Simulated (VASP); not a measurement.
# Counting the atoms in a cell of CePt₃Si

CePt₃Si, tetragonal, space group P4mm (No. 99), a = 3.973 Å and c = 5.427 Å. The picture shows the structure after relaxing cell and atoms with PBEsol+U with D3(BJ) dispersion in VASP.

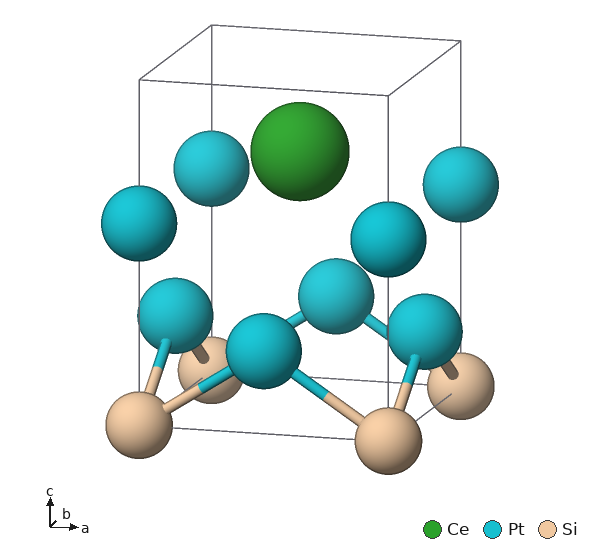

An atom on a face belongs half to this cell, one on an edge a quarter and one at a corner an eighth, since the neighbouring cells share it. That gives:

| element | place | drawn | share of each | atoms |
| --- | --- | --- | --- | --- |
| Ce | inside | 1 | 1 | 1 |
| Pt | on an edge | 4 | 1/4 | 1 |
| Pt | on a face | 4 | 1/2 | 2 |
| Si | on an edge | 4 | 1/4 | 1 |

So the cell holds 1 Ce, 3 Pt and 1 Si, which is one formula unit of CePt₃Si.

Its volume is 85.64 Å³ and the atoms in it weigh 753.45 u, so the density is 753.45 × 1.6605 / 85.64 = 14.61 g/cm³.

The run (VASP, cell relaxation, PBEsol+U+D3(BJ), spin-polarised, CeSiPt3, 5 atoms, k-mesh 5×5×4, cutoff 400 eV) took 2.5 min on 8 MPI ranks of Intel Xeon 6975P-C (Granite Rapids), shared host.
